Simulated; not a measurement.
# Fe3Co: which magnetic order is lowest, part 2 of 2

Wanted: the moments of Fe3Co and the energy of each order that was tried.

Plane-wave spin-polarised DFT; first run at PBEsol; each input names its own settings.

So far, largest site moment (μB): step 2 (order 1, typed as ferro ++++) 2.60; step 3 (start 2: antiferro q=(0,0,1/2) +−+−+−+−) 2.49.

In doubt: couplings from runs with rigid moments are approximate, which bears on exchange couplings and what follows from them.

**5. Run 4 (antiferro q=(1/2,1/2,0) +−+−+−+−)**

Level of this step: PBEsol; plane-wave spin-polarised DFT, collinear, default PAW files, self-consistent single point.

The cell is doubled to 8 atoms to hold this order.

This run holds the same structure in another cell (a 4.024 → 8.047 Å, b 4.024 → 5.690 Å, c 5.655 → 2.828 Å, γ 90.0 → 45.0°).

File input.yaml:

```yaml
crystal:
  lattice:
    - [8.04715889, 0.0, 0.0]
    - [4.023579445, 4.023579445, 0.0]
    - [0.0, 0.0, 2.82770517]
  atoms:
    - { symbol: Fe, position: [0.0, 0.5, 0.0], spin: 2.8 }
    - { symbol: Fe, position: [0.5, 0.5, 0.0], spin: -2.8 }
    - { symbol: Fe, position: [0.25, 0.0, 0.5], spin: 2.8 }
    - { symbol: Fe, position: [0.75, 0.0, 0.5], spin: -2.8 }
    - { symbol: Fe, position: [0.75, 0.5, 0.5], spin: 2.8 }
    - { symbol: Fe, position: [0.25, 0.5, 0.5], spin: -2.8 }
    - { symbol: Co, position: [0.0, 0.0, 0.0], spin: 2.0 }
    - { symbol: Co, position: [0.5, 0.0, 0.0], spin: -2.0 }
magnetization:
  spin_polarized: true
kpoints:
  mp_grid: { grid: [6, 12, 16] }
hamiltonian:
  xc: pbesol
scf:
  occupations: { method: fermi_dirac, width: 0.1 }
  lower_state_search: "off"
checkpoint:
  write: ground.run
  compress: false
  write_wavefunctions: false
  write_every: 100000
```

Command:

```
dft run input.yaml --threads 2 --pin off --max-ram 5120MiB --backend cpu --events-out ev --progress --plain --runs-dir out
```

Numbers of over 12 decimals in the logs are rounded to 6 here.

Output:

```text
Engine: dft, aarch64-unknown-linux-gnu
Pseudopotentials: kind: paw
Pseudopotential: Fe, paw, valence charge 16, recommended cutoff 420 eV (normal), Fe.paw
Pseudopotential: Co, paw, valence charge 17, recommended cutoff 420 eV (normal), Co.paw
Functional definition: PBEsol
  exchange = pbesol_x
  correlation = pbesol_c
Crystal: 8 atoms, lattice volume = 91.557 Å³
Basis set: ecut = 420 eV, 1845 PW (Γ)
Bands: 91, of which v1, the nominal top of the filled ones, is band 65 counted from 1 (64 counted from 0)
Symmetry: 4 space group operations
[...]
SCF iter  37: F=—  HF=-36877.469085 eV  |F-HF|=—  |Δ(HF+E_count)|=   3.76e-4  Δρ=7.50e-4 (↑7.50e-4 ↓7.50e-4)  dr2=1.19e-3  dr2_m=1.83e-4  M=0.000 μB ∫|m|=15.644 μB  β_m=1.00  ethr=5.59e-8  ⟨swp⟩=2.4  Hψ=35209  notcnv=0  defer=1942
SCF iter  38: F=—  HF=-36877.469353 eV  |F-HF|=—  |Δ(HF+E_count)|=   2.68e-4  Δρ=7.70e-4 (↑7.70e-4 ↓7.70e-4)  dr2=1.23e-3  dr2_m=1.96e-4  M=0.000 μB ∫|m|=15.589 μB  β_m=0.01  ethr=5.59e-8  ⟨swp⟩=2.1  Hψ=33567  notcnv=0  defer=1942
Error: SIGTERM received: cancelled by the caller after 38 completed SCF iterations
```

It took 6.2 min on 2 threads of Arm Neoverse V1, shared host; peak memory 2 GiB.

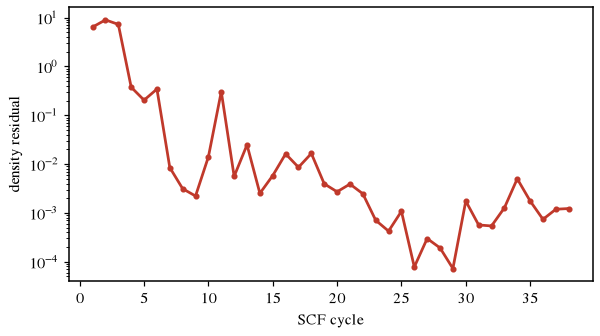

Residual by cycle in this run.

The run was cut off at its time limit.

After 38 cycles the residual stands at 0.0012.

The program's message: “Error: SIGTERM received: cancelled by the caller after 38 completed SCF iterations”

**6. Order 5, typed as antiferro q=(0,1/2,0) +−+−+−+−**

A self-consistent run from these starting moments shows which magnetic state they lead to.

This order needs a doubled cell of 8 atoms.

This run holds the same structure in another cell (b 4.024 → 8.047 Å, c 5.655 → 2.828 Å).

input.yaml, the sections that differ from step 5:

```yaml
crystal:
  lattice:
    - [4.023579445, 0.0, 0.0]
    - [0.0, 8.04715889, 0.0]
    - [0.0, 0.0, 2.82770517]
  atoms:
    - { symbol: Fe, position: [0.5, 0.25, 0.0], spin: 2.8 }
    - { symbol: Fe, position: [0.5, 0.75, 0.0], spin: -2.8 }
    - { symbol: Fe, position: [0.5, 0.0, 0.5], spin: 2.8 }
    - { symbol: Fe, position: [0.5, 0.5, 0.5], spin: -2.8 }
    - { symbol: Fe, position: [0.0, 0.25, 0.5], spin: 2.8 }
    - { symbol: Fe, position: [0.0, 0.75, 0.5], spin: -2.8 }
    - { symbol: Co, position: [0.0, 0.0, 0.0], spin: 2.0 }
    - { symbol: Co, position: [0.0, 0.5, 0.0], spin: -2.0 }
kpoints:
  mp_grid: { grid: [12, 6, 16] }
# magnetization, hamiltonian, scf, checkpoint: as in step 5
```

Output:

```text
[...]
Crystal: 8 atoms, lattice volume = 91.557 Å³
Basis set: ecut = 420 eV, 1795 PW (Γ)
Bands: 91, of which v1, the nominal top of the filled ones, is band 65 counted from 1 (64 counted from 0)
Symmetry: 4 space group operations
[...]
k-points: 252 of 1152 (time reversal used)
[...]
Starting moments: Σ|m| = 20.8 μB on 8 of 8 sites
[...]
Per-site moments (μB) at R_I (Å): [(2.201576, 1.014304), (-2.201576, 1.014304), (2.441458, 1.014304), (-2.441458, 1.014304), (2.475544, 1.014304), (-2.475544, 1.014304), (1.394061, 1.014304), (-1.394061, 1.014304)]
Free energy (F): -36878.154879 eV
[...]
Internal energy: -36877.829249 eV  (E = F + TS)
E sigma→0 (E₀):  -36877.992064 eV
Entropy (-TS):   -0.325630 eV (-40.704 meV/atom)
Fermi energy:    18.306633 eV
[...]
[key lines of the parts left out:]
SCF converged after 21 iterations
Magnetization: 0.0000 μB (65.0000 up, 65.0000 down)
```

Elapsed: 3.7 min, on 2 threads; peak memory 2.2 GiB; 7.3 min of CPU time.

The run ends antiferromagnetic, with moments up to 2.48 μB, 134 meV an atom above the first run in free energy.

**7. Ranking**

Lowest of the starts tried; no proof of the ground state. Ranking, by row:

| typed order | final state | order kept | energy over the lowest (meV an atom) | energy (meV a magnetic atom) | largest moment (μB) | net moment (μB a cell) | atoms |
| --- | --- | --- | --- | --- | --- | --- | --- |
| ferro ++++ | ferromagnetic | yes | 0 | 0 | 2.598 | 9.178 | 4 |
| antiferro q=(0,1/2,0) +-+-+-+- | antiferromagnetic | yes | 134 | 134 | 2.476 | 0 | 8 |
| antiferro q=(0,0,1/2) +-+-+-+- | antiferromagnetic | yes | 211.7 | 211.7 | 2.492 | 0 | 8 |

**8. Against a Heisenberg model**

Couplings from a run on the lowest state (rigid moments), the nearest shells, then any above a tenth of the largest J:

| pair | distance (Å) | mean J (meV) | range within the shell (meV) |
| --- | --- | --- | --- |
| Fe–Fe | 2.46 | 25.3 | 0 |
| Co–Fe | 2.46 | 29.2 | 0 |
| Fe–Fe | 2.83 | 6.58 | 3.2 |
| Co–Co | 2.83 | 1.90 | 0 |
| Co–Fe | 2.85 | 4.34 | 0 |
| Fe–Fe | 2.85 | 4.37 | 0 |
| Co–Fe | 4.01 | 0.474 | 0 |
| Fe–Fe | 4.01 | 0.428 | 0 |

With E = −Σ J e·e over ordered pairs, summed pair by pair out to 6.33 Å, the orders cost (meV a magnetic atom):

| typed order | self-consistent | from the couplings |
| --- | --- | --- |
| ferro ++++ | 0.0 | 0.0 |
| antiferro q=(0,1/2,0) +-+-+-+- | 134.0 | 120.8 |
| antiferro q=(0,0,1/2) +-+-+-+- | 211.7 | 217.0 |

**9. Outcome**

```
lowest state found                : ferromagnetic (typed ferro ++++)
largest site moment in that state : 2.60 μB
net moment a cell in that state   : 9.18 μB
next state                        : antiferromagnetic, 134 meV a magnetic atom higher
```

Of the runs that finished, the ferromagnetic state from the start «ferro ++++» lies lowest, with moments up to 2.60 μB, 134 meV a magnetic atom below the next, an antiferromagnetic state. The couplings rank the orders as the self-consistent runs do; the largest miss is 13.2 meV, on an order at 134 meV. Not in the ranking, since the run did not finish: «antiferro q=(0,0,1/2) +−+−−+−+» and «antiferro q=(1/2,1/2,0) +−+−+−+−».

Caveats: Only free energies at a smearing of 0.1 eV are compared; with states at the Fermi level the differences shift at zero width. Only 3 distinct collinear end states were compared; further patterns, canted and longer-period orders are not in the ranking. The cell is a computed entry of a database, at its computed volume; whether it is the phase that this substance takes at low temperature was not checked, so the results belong to this structure alone. The program's own search for lower states was off in the run that this rests on.

[Logs and program files are shortened in this print: banners, set-up blocks, solver, clock and traceback lines can be left out without a mark of their own.]

[Logs are printed without paths, hosts, clocks, repeated set-up lines and the standing remarks that a program may print on its own settings, such as how far it seeks lower states.]

[Hosts, paths, dates, database ids (printed as entryN), source tags and the programs' standing remarks are cut or masked in the printed files.]

[Where a cell is said to come from a database of computed structures, the database is the Materials Project.]
